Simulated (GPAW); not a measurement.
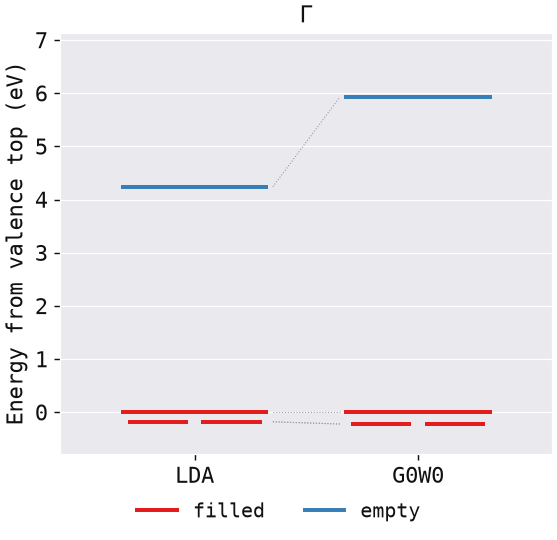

Levels at Γ in LDA and in G0W0, each set counted from its own valence top. Degenerate partners of corrected states are drawn at the same energy.

System: wurtzite AlN, space group P6_3mc (No. 186), 4 atoms in the cell; a = 3.113 Å, c = 4.981 Å (hexagonal axes). Starting point: LDA, the program's PAW data sets (release 1.2.1) made for this functional, no spin polarisation, no spin-orbit coupling, 4×4×4 k mesh, 600 eV cutoff, Fermi-Dirac smearing of 0.001 eV (GPAW 26.7.0). Many-body step: G0W0 with response cutoff 100 eV, frequency model plasmon pole and response bands 94, extrapolated in the response cutoff.

By how much does the gap open?

Over the k points that were corrected, the smallest gap goes from 4.24 eV in LDA (direct at Γ) to 5.93 eV in G0W0 (direct at Γ), a change of +1.69 eV (+40 %).

What are the quasiparticle weights at the band edges?

The quasiparticle weight (renormalisation factor) lies between 0.79 and 0.82 for the top filled and first empty levels.

| k point | LDA direct gap (eV) | G0W0 direct gap (eV) |
| --- | --- | --- |
| Γ | 4.24 | 5.93 |

The k mesh is coarse (spacing up to 0.58 Å⁻¹), so the values aren't converged. The quasiparticle gap is taken among the few k points that were corrected. The long-wavelength limit can be off by a per cent or two. The mesh is finite, so these values aren't fully converged.

Cost: the GPAW run behind this (4 atoms in its input) took 73 s of wall time on one thread of Intel Xeon 6975P-C (Granite Rapids). The host was shared, so the time is rough.
